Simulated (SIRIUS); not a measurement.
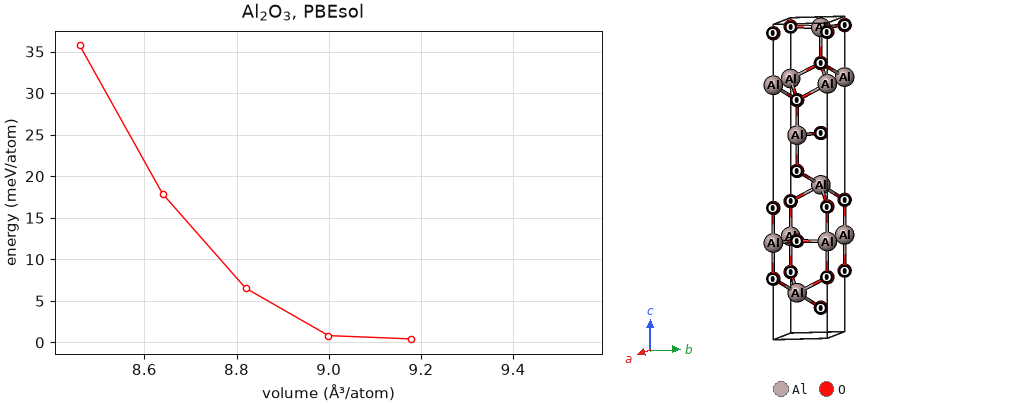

The figure shows the energy against volume for Al₂O₃, space group R3m (No. 160). The conventional cell is drawn beside the plot.

Structure:
```
Al O
1.0
     1.50084    0.86651    5.76671
    -1.50084    0.86651    5.76671
     0.00000   -1.73302    5.76671
Al O
2 3
Direct
  0.30674 0.30674 0.30674
  0.80706 0.80706 0.80706
  0.19349 0.19349 0.19349
  0.41788 0.41788 0.41788
  0.97183 0.97183 0.97183
```

How it was computed, with SIRIUS 7.12.0: all-electron LAPW DFT, no spin polarisation; energies at scaled volumes of the given cell, shape and fractions fixed, counted from the fit's minimum, third-order Birch-Murnaghan fit. Level: PBEsol.

k mesh 6×6×6; occupations Fermi–Dirac; smearing width 0.05 eV; potentials all electron FP LAPW; program settings basis apw+lo standard, gk cutoff 5.58 1/bohr, pw cutoff 29 1/bohr.

The points at volume 9.3595 Å³/atom and 9.5395 Å³/atom are left out of the plot. What values does the calculation give there?

| volume (Å³/atom) | energy (meV/atom) |
| --- | --- |
| 9.3595 | 4.83 |
| 9.5395 | 13.52 |

Limits of the calculation: shape and atomic fractions are frozen while scaling, which makes layered, chain and framework solids too stiff.

Run time: the PBEsol equation of state behind this (5 atoms in its input) took 23 min (wall time) on 2 threads of Intel Xeon 6975P-C (Granite Rapids). The host was shared with other jobs, which can slow a run.
